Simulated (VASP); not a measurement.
# Cu3Au (Auricupride): cell size against the level of theory, part 2 of 2

Aim: relax Cu3Au (Auricupride) at several levels and hold each cell against experiment. The start is a cell from a database of measured crystal structures.

VASP 6.6.1, plane waves and PAW; the level of theory is named at each step.

Still holding for the runs below: The k-mesh is coarse for a metal.

So far. Step 2 (Relaxation with PBE): It ends with forces that vanish by symmetry and a pressure of 0.08 GPa. The volume lies +3.4 % from that of the database's start. The conventional cell has a = 3.782 Å.

### 3. Relaxation with LDA

This step: LDA; plane waves and PAW (Cu, Au) (VASP 6.6.1).

LDA, the lowest rung, knows the local density alone.

Input file INCAR:

```
SYSTEM = Cu3Au
PREC = Accurate
ENCUT = 520
EDIFF = 1E-06
NELM = 100
ISMEAR = -1
SIGMA = 0.05
LREAL = .FALSE.
ALGO = Normal
GGA = CA
NBANDS = 28
LORBIT = 11
LWAVE = .FALSE.
LCHARG = .FALSE.
KPAR = 2
IBRION = 2
NSW = 60
ISIF = 3
EDIFFG = -0.01
```

Input file POSCAR:

```
Cu3Au
1.0
    3.7400000000      0.0000000000      0.0000000000
    0.0000000000      3.7400000000      0.0000000000
    0.0000000000      0.0000000000      3.7400000000
Cu Au
3 1
Direct
    0.0000000000      0.5000000000      0.5000000000
    0.5000000000      0.0000000000      0.5000000000
    0.5000000000      0.5000000000      0.0000000000
    0.0000000000      0.0000000000      0.0000000000
```

Input file KPOINTS:

```
Automatic mesh
0
Gamma
7 7 7
0 0 0
```

The projector-augmented-wave data sets are Cu and Au (PBE family, release 64).

Command:

```
$ mpirun -np 2 vasp_std
```

The program printed:

```text
[banner, memory and clock lines left out]
running    2 mpi-ranks, on    1 nodes
 distrk:  each k-point on    1 cores,    2 groups
 distr:  one band on    1 cores,    1 groups

 POSCAR found type information on POSCAR CuAu
 POSCAR found :  2 types and       4 ions
|                                                                             |
|               ----> ADVICE to this user running VASP <----                  |
|                                                                             |
|     You enforced a specific xc type in the INCAR file but a different       |
|     [... a line on the potential file left out ...]
|     I HOPE YOU KNOW WHAT YOU ARE DOING!                                     |
|                                                                             |

 LDA part: xc-table for (Slater(with rela. corr.)+CA(PZ))
 , standard interpolation
 POSCAR, INCAR and KPOINTS ok, starting setup
 FFT: planning ... GRIDC
 FFT: planning ... GRID_SOFT
 FFT: planning ... GRID
 WAVECAR not read
 entering main loop
       N       E                     dE             d eps       ncg     rms          rms(c)
DAV:   1     0.361635981869E+03    0.36164E+03   -0.20464E+04  1160   0.252E+03
DAV:   2     0.123964517648E+02   -0.34924E+03   -0.33433E+03  1128   0.435E+02
DAV:   3    -0.214764985598E+02   -0.33873E+02   -0.32199E+02  1208   0.175E+02
DAV:   4    -0.224420614472E+02   -0.96556E+00   -0.96061E+00  1492   0.354E+01
DAV:   5    -0.224554378557E+02   -0.13376E-01   -0.13374E-01  1640   0.327E+00    0.176E+01
DAV:   6    -0.203215286179E+02    0.21339E+01   -0.31535E+01  1284   0.128E+02    0.826E+00
DAV:   7    -0.188328152254E+02    0.14887E+01   -0.82051E+00  1336   0.946E+01    0.473E+00
DAV:   8    -0.188092877831E+02    0.23527E-01   -0.47698E-01  1624   0.885E+00    0.314E+00
DAV:   9    -0.188066025051E+02    0.26853E-02   -0.20108E-01  1776   0.105E+01    0.192E+00
DAV:  10    -0.187807793411E+02    0.25823E-01   -0.10077E-01  1752   0.822E+00    0.195E-01
DAV:  11    -0.187813754626E+02   -0.59612E-03   -0.10013E-02  1692   0.123E+00    0.157E-01
DAV:  12    -0.187813052168E+02    0.70246E-04   -0.17604E-04  1384   0.148E-01    0.790E-02
DAV:  13    -0.187812740821E+02    0.31135E-04   -0.12823E-04  1720   0.133E-01    0.504E-03
DAV:  14    -0.187812750131E+02   -0.93100E-06   -0.14650E-05  1444   0.564E-02    0.727E-03
DAV:  15    -0.187812750362E+02   -0.23152E-07   -0.28701E-07   656   0.109E-02
   1 F= -.18781275E+02 E0= -.18774823E+02  d E =-.187813E+02
 curvature:   0.00 expect dE= 0.000E+00 dE for cont linesearch  0.000E+00
 trial: gam= 0.00000 g(F)=  0.000E+00 g(S)=  0.258E+00 ort = 0.000E+00 (trialstep = 0.100E+01)
 search vector abs. value=  0.258E+00
 bond charge predicted
       N       E                     dE             d eps       ncg     rms          rms(c)
DAV:   1    -0.269218281059E+02   -0.81406E+01   -0.11252E+02  1248   0.182E+02    0.245E+01
DAV:   2    -0.224202389932E+02    0.45016E+01   -0.65293E+01  1248   0.199E+02    0.114E+01
DAV:   3    -0.188751445192E+02    0.35451E+01   -0.16368E+01  1344   0.132E+02    0.357E+00
DAV:   4    -0.188522885521E+02    0.22856E-01   -0.10638E+00  1460   0.912E+00    0.261E+00
DAV:   5    -0.187962617742E+02    0.56027E-01   -0.26797E-01  1808   0.118E+01    0.148E+00
DAV:   6    -0.187807688959E+02    0.15493E-01   -0.43101E-02  1700   0.456E+00    0.745E-01
DAV:   7    -0.187774588169E+02    0.33101E-02   -0.19968E-02  1748   0.229E+00    0.853E-02
DAV:   8    -0.187774881794E+02   -0.29362E-04   -0.20380E-03  1324   0.469E-01    0.322E-02
DAV:   9    -0.187774884855E+02   -0.30613E-06   -0.33778E-05  1304   0.696E-02    0.202E-02
DAV:  10    -0.187774887206E+02   -0.23501E-06   -0.10623E-06   736   0.114E-02
   2 F= -.18777489E+02 E0= -.18771814E+02  d E =0.378632E-02
 trial-energy change:    0.003786  1 .order    0.023334   -0.258157    0.304825
 step:   0.5106(harm=  0.4586)  dis= 0.00000  next Energy=   -18.849786 (dE=-0.685E-01)
 bond charge predicted
       N       E                     dE             d eps       ncg     rms          rms(c)
DAV:   1    -0.206753870487E+02   -0.18979E+01   -0.29360E+01  1280   0.104E+02    0.103E+01
DAV:   2    -0.193043414841E+02    0.13710E+01   -0.10978E+01  1228   0.832E+01    0.378E+00
DAV:   3    -0.189304551502E+02    0.37389E+00   -0.22762E+00  1288   0.421E+01    0.276E+00
DAV:   4    -0.188730020212E+02    0.57453E-01   -0.10097E-01  1680   0.840E+00    0.164E+00
DAV:   5    -0.188511242652E+02    0.21878E-01   -0.37318E-02  1820   0.500E+00    0.428E-01
DAV:   6    -0.188498399800E+02    0.12843E-02   -0.72315E-03  1704   0.147E+00    0.918E-02
DAV:   7    -0.188498310615E+02    0.89185E-05   -0.11045E-03  1752   0.514E-01    0.558E-02
DAV:   8    -0.188498087025E+02    0.22359E-04   -0.18423E-04  1680   0.199E-01    0.107E-02
DAV:   9    -0.188498080183E+02    0.68417E-06   -0.74889E-06  1300   0.313E-02
   3 F= -.18849808E+02 E0= -.18843365E+02  d E =-.685330E-01
 curvature:  -0.23 expect dE=-0.679E-05 dE for cont linesearch -0.679E-05
 trial: gam=-0.01065 g(F)=  0.813E-65 g(S)=  0.299E-04 ort = 0.278E-02 (trialstep = 0.902E+00)
 search vector abs. value=  0.357E-08
 reached required accuracy - stopping structural energy minimisation
```

The job ended after 15 s (2 MPI ranks of Intel Xeon 6975P-C (Granite Rapids), shared host; peak memory 0.3 GiB).

Parts of OUTCAR (step 3):

```text
The static configuration has the point symmetry O_h .

 Found     20 irreducible k-points:

   NELECT =      44.0000    total number of electrons

 E-fermi :   8.6265

 k-point     1 :       0.0000    0.0000    0.0000
  band No.  band energies     occupation
    ...
     17       7.0506      2.00000
     18       7.0506      2.00000
     19       7.2587      2.00000
     20       7.2587      2.00000
     21       7.2587      2.00000
     22       9.8357      0.00000
     23       9.8357      0.00000
     24       9.8357      0.00000
     25      15.0387      0.00000
     26      16.6657      0.00000
    ...

 k-point     2 :       0.1429    0.0000    0.0000
  band No.  band energies     occupation
    ...
     18       7.0113      2.00000
     19       7.0113      2.00000
     20       7.0508      2.00000
     21       7.2578      2.00000
     22       8.5958      1.29771
     23      10.6056      0.00000
     24      10.6056      0.00000
     25      15.5027      0.00000
     26      16.5459      0.00000
     27      17.8968      0.00000
    ...

  Total       -0.0287525     -0.0287525     -0.0287525      0.0000000      0.0000000      0.0000000
  in kB       -0.9255124     -0.9255124     -0.9255124      0.0000000      0.0000000      0.0000000
  external PRESSURE =      -0.9255124 kB  Pullay stress =       0.0000000 kB

  energy-cutoff  :      520.00
  volume of cell :       49.77
      direct lattice vectors                 reciprocal lattice vectors
     3.678478119 -0.000000000 -0.000000000     0.271851556 -0.000000000  0.000000000
     0.000000000  3.678478119  0.000000000     0.000000000  0.271851556 -0.000000000
    -0.000000000  0.000000000  3.678478119     0.000000000 -0.000000000  0.271851556

 POSITION                                       TOTAL-FORCE (eV/Angst)
 -----------------------------------------------------------------------------------
     -0.00000      1.83924      1.83924         0.000000      0.000000      0.000000
      1.83924      0.00000      1.83924        -0.000000      0.000000      0.000000
      1.83924      1.83924      0.00000        -0.000000     -0.000000      0.000000
      0.00000      0.00000      0.00000        -0.000000     -0.000000      0.000000
 -----------------------------------------------------------------------------------
    total drift:                                0.000000      0.000000      0.000000

  FREE ENERGIE OF THE ION-ELECTRON SYSTEM (eV)
  ---------------------------------------------------
  free  energy   TOTEN  =       -18.8498080183 eV

  energy  without entropy=      -18.8369215504  energy(sigma->0) =      -18.84336478

 total charge
# of ion       s       p       d       tot
------------------------------------------
    1        0.440   0.398   9.214  10.051
    2        0.440   0.398   9.214  10.051
    3        0.440   0.398   9.214  10.051
    4        0.666   0.522   8.664   9.852
--------------------------------------------------
tot          1.985   1.715  36.306  40.006

[... 8 parts as in an earlier step ...]

[... 5 further parts left out ...]
```

CONTCAR:

```
Cu3Au
   1.00000000000000
     3.6784781188642888   -0.0000000000000000   -0.0000000000000000
     0.0000000000000000    3.6784781188642888    0.0000000000000000
    -0.0000000000000000    0.0000000000000000    3.6784781188642888
  Cu              Au
     3     1
Direct
     0.0000000000000000    0.5000000000000000    0.5000000000000000
     0.5000000000000000    0.0000000000000000    0.5000000000000000
     0.5000000000000000    0.5000000000000000    0.0000000000000000
     0.0000000000000000    0.0000000000000000    0.0000000000000000
```

The PAW data sets were made with PBE, though LDA sets exist; this is a small mismatch.

Relaxation path:

```tsv
step	energy less that of the first step (eV)	largest force (eV/Å)	pressure (GPa)	volume (Å³)
1	0.0000	0.0000	-8.18	52.31
2	0.0038	0.0000	10.66	47.42
3	-0.0685	0.0000	-0.09	49.77
```

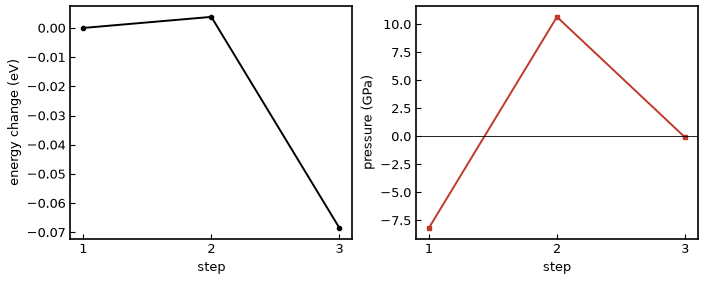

Energy and pressure along the relaxation.

```tsv
conventional cell, symmetrised	before	after	change
a (Å)	3.740	3.678	-1.6 %
b (Å)	3.740	3.678	-1.6 %
c (Å)	3.740	3.678	-1.6 %
volume (Å³/atom)	13.08	12.44	-4.9 %
```

Final coordinates:

```xyz
4
Lattice="3.6785 0.0000 0.0000 0.0000 3.6785 0.0000 0.0000 0.0000 3.6785" Properties=species:S:1:pos:R:3 pbc="T T T"
Cu    0.0000    1.8392    1.8392
Cu    1.8392    0.0000    1.8392
Cu    1.8392    1.8392    0.0000
Au    0.0000    0.0000    0.0000
```

This step gave:

* free energy (TOTEN): -18.85 eV
* energy at zero smearing: -18.84 eV
* Fermi energy: 8.627 eV
* pressure: -0.09255 GPa

It ends at 12.44 Å³/atom, -4.9 % from the start, with -0.09 GPa left. The conventional cell has a = 3.678 Å.

### 4. Relaxation with PBE + D3(BJ)

This step: PBE with D3(BJ); plane waves and PAW (Cu, Au) (VASP 6.6.1).

A dispersion term adds the long-range attraction that semilocal functionals lack. D3 with Becke-Johnson damping keeps a finite attraction at short range.

Edit INCAR of step 3 so:

```diff
@@ -9,3 +9,4 @@
 ALGO = Normal
-GGA = CA
+GGA = PE
+IVDW = 12
 NBANDS = 28
```

POSCAR is that of step 3.

KPOINTS is that of step 3.

Command:

```
$ mpirun -np 2 vasp_std
```

The program printed:

```text
[... set-up lines as in an earlier step ...]
 entering main loop
       N       E                     dE             d eps       ncg     rms          rms(c)
[... 15 cycles as in an earlier step ...]
   1 F= -.16965041E+02 E0= -.16958866E+02  d E =-.169650E+02
[...]
N       E                     dE             d eps       ncg     rms          rms(c)
DAV:   1    -0.151986880833E+02   -0.63703E+00   -0.10116E+01  1280   0.569E+01    0.689E+00
DAV:   2    -0.147807394898E+02    0.41795E+00   -0.53601E+00  1212   0.565E+01    0.335E+00
DAV:   3    -0.145050945414E+02    0.27564E+00   -0.13195E+00  1244   0.365E+01    0.127E+00
DAV:   4    -0.144968014776E+02    0.82931E-02   -0.71494E-02  1656   0.342E+00    0.982E-01
[...]
DAV:   8    -0.144895874398E+02    0.40741E-05   -0.48994E-05  1580   0.830E-02    0.129E-02
DAV:   9    -0.144895861709E+02    0.12690E-05   -0.34297E-06  1016   0.512E-02    0.580E-03
DAV:  10    -0.144895859437E+02    0.22719E-06   -0.58566E-07   632   0.980E-03
   2 F= -.16966833E+02 E0= -.16960472E+02  d E =-.179140E-02
 trial-energy change:   -0.001791  1 .order   -0.001135   -0.023107    0.020836
 step:   0.5480(harm=  0.5258)  dis= 0.00000  next Energy=   -16.971481 (dE=-0.644E-02)
[...]
N       E                     dE             d eps       ncg     rms          rms(c)
DAV:   1    -0.146688136897E+02   -0.17923E+00   -0.21223E+00  1280   0.269E+01    0.296E+00
DAV:   2    -0.145743822921E+02    0.94431E-01   -0.95885E-01  1220   0.240E+01    0.131E+00
DAV:   3    -0.145333507481E+02    0.41032E-01   -0.22234E-01  1292   0.135E+01    0.706E-01
DAV:   4    -0.145296636141E+02    0.36871E-02   -0.84027E-03  1716   0.201E+00    0.446E-01
DAV:   5    -0.145281812345E+02    0.14824E-02   -0.26583E-03  1792   0.129E+00    0.112E-01
DAV:   6    -0.145280725210E+02    0.10871E-03   -0.50806E-04  1648   0.333E-01    0.380E-02
DAV:   7    -0.145280687868E+02    0.37342E-05   -0.88122E-05  1764   0.147E-01    0.113E-02
DAV:   8    -0.145280693527E+02   -0.56587E-06   -0.12273E-05  1388   0.411E-02    0.434E-03
DAV:   9    -0.145280692100E+02    0.14274E-06   -0.29885E-07   580   0.807E-03
   3 F= -.16971569E+02 E0= -.16965278E+02  d E =-.652740E-02
[...]
reached required accuracy - stopping structural energy minimisation
```

Wall time 17 s (2 MPI ranks); peak memory 0.34 GiB.

Parts of OUTCAR (step 4):

```text
 Edisp (eV)   -2.47725

 Edisp (eV)   -2.44350

  Total       0.00711     0.00711     0.00711     0.00000     0.00000     0.00000
  in kB       0.22134     0.22134     0.22134     0.00000     0.00000     0.00000
  external pressure =        0.22 kB  Pullay stress =        0.00 kB

 POSITION                                       TOTAL-FORCE (eV/Angst)
 -----------------------------------------------------------------------------------
      0.00000      1.86012      1.86012         0.000000     -0.000000      0.000000
      1.86012     -0.00000      1.86012         0.000000     -0.000000      0.000000
      1.86012      1.86012     -0.00000        -0.000000      0.000000      0.000000
      0.00000      0.00000      0.00000        -0.000000      0.000000      0.000000
 -----------------------------------------------------------------------------------
    total drift:                                0.000000      0.000000      0.000000

  FREE ENERGIE OF THE ION-ELECTRON SYSTEM (eV)
  ---------------------------------------------------
  free  energy   TOTEN  =       -16.9715687985 eV

  energy  without entropy=      -16.9589878705  energy(sigma->0) =      -16.96527833

[... 2 parts as in an earlier step ...]

[... 2 further parts left out ...]
[key lines of the parts left out:]
E-fermi :   8.5248
```

Dispersion corrections of this kind ignore metallic screening and tend to overbind metals.

Step by step:

```tsv
step	energy less that of the first step (eV)	largest force (eV/Å)	pressure (GPa)	volume (Å³)
1	0.0000	0.0000	-2.45	52.31
2	-0.0018	0.0000	2.27	50.82
3	-0.0065	0.0000	0.02	51.49
```

```tsv
conventional cell, symmetrised	before	after	change
a (Å)	3.740	3.720	-0.5 %
b (Å)	3.740	3.720	-0.5 %
c (Å)	3.740	3.720	-0.5 %
volume (Å³/atom)	13.08	12.87	-1.6 %
```

Final coordinates:

```xyz
4
Lattice="3.7202 0.0000 0.0000 0.0000 3.7202 0.0000 0.0000 0.0000 3.7202" Properties=species:S:1:pos:R:3 pbc="T T T"
Cu    0.0000    1.8601    1.8601
Cu    1.8601    0.0000    1.8601
Cu    1.8601    1.8601    0.0000
Au    0.0000    0.0000    0.0000
```

It ends at 12.87 Å³/atom, -1.6 % from the start, with 0.02 GPa left. The conventional cell has a = 3.720 Å. Against plain PBE, the dispersion term moves a by -1.6 %.

### 5. The cells as a table

This step: relaxed cells at several levels; plane waves and PAW (VASP 6.6.1).

Derived from the runs above.

Lengths are those of the conventional cell; cost is the wall time of each run, as given at its step, times its ranks, without the set-up around it. Results by level, by row:

```tsv
level	volume (Å³/atom)	change from the start (%)	a (Å)	cost (core minutes)
PBE	13.52	3.4	3.782	0.54
LDA	12.44	-4.9	3.678	0.513
PBE + D3(BJ)	12.87	-1.6	3.72	0.56
```

### 6. Summary of results

| Quantity | Value |
| --- | --- |
| volume, PBE | 13.52 Å³/atom |
| volume, LDA | 12.44 Å³/atom |
| volume, PBE + D3(BJ) | 12.87 Å³/atom |

**Reading.** For Cu3Au (Auricupride) the levels give volumes between 12.44 Å³/atom (LDA) and 13.52 Å³/atom (PBE), a spread of 8.7 %, while the cost of the finished runs spans a factor of 1.1. Against the volume of the start, a cell from experiment, PBE + D3(BJ) comes nearest (-1.6 %) and LDA lies farthest (-4.9 %); thermal expansion is in that cell alone. Within 2 % of it: PBE + D3(BJ). The costs hold the number of ionic steps as well as the price of the functional. Adding D3(BJ) to PBE changes the volume by -4.8 % (a by -1.6 %). Pairwise corrections of the D and TS kind ignore the screening in a metal, so they may overbind here. Within 0.02 Å all end in space group Pm-3m; the runs can't lower the symmetry of the start. The k-sampling is coarse for a metal, so the Fermi level, pressures and the shape of the cell carry errors. Spin-orbit coupling is left out. Each is a single relaxation on the plane waves of the start cell, so larger changes of volume carry a basis-set error that was not tested here. Zero-point and thermal expansion are not included.

[Lines on the potential files, build, host, timing and source positions are cut from VASP's logs without a mark.]

[Logs are printed without paths, hosts, clocks, repeated set-up lines and the standing remarks that a program may print on its own settings, such as how far it seeks lower states.]

[Hosts, paths, dates, database ids (printed as entryN), source tags and the programs' standing remarks are cut or masked in the printed files.]

[A measured line is paired with the nearest computed mode of its activity, which favours agreement.]

[In band tables of VASP the shares of atoms and orbitals are scaled to a sum of 1 inside the atoms' spheres.]
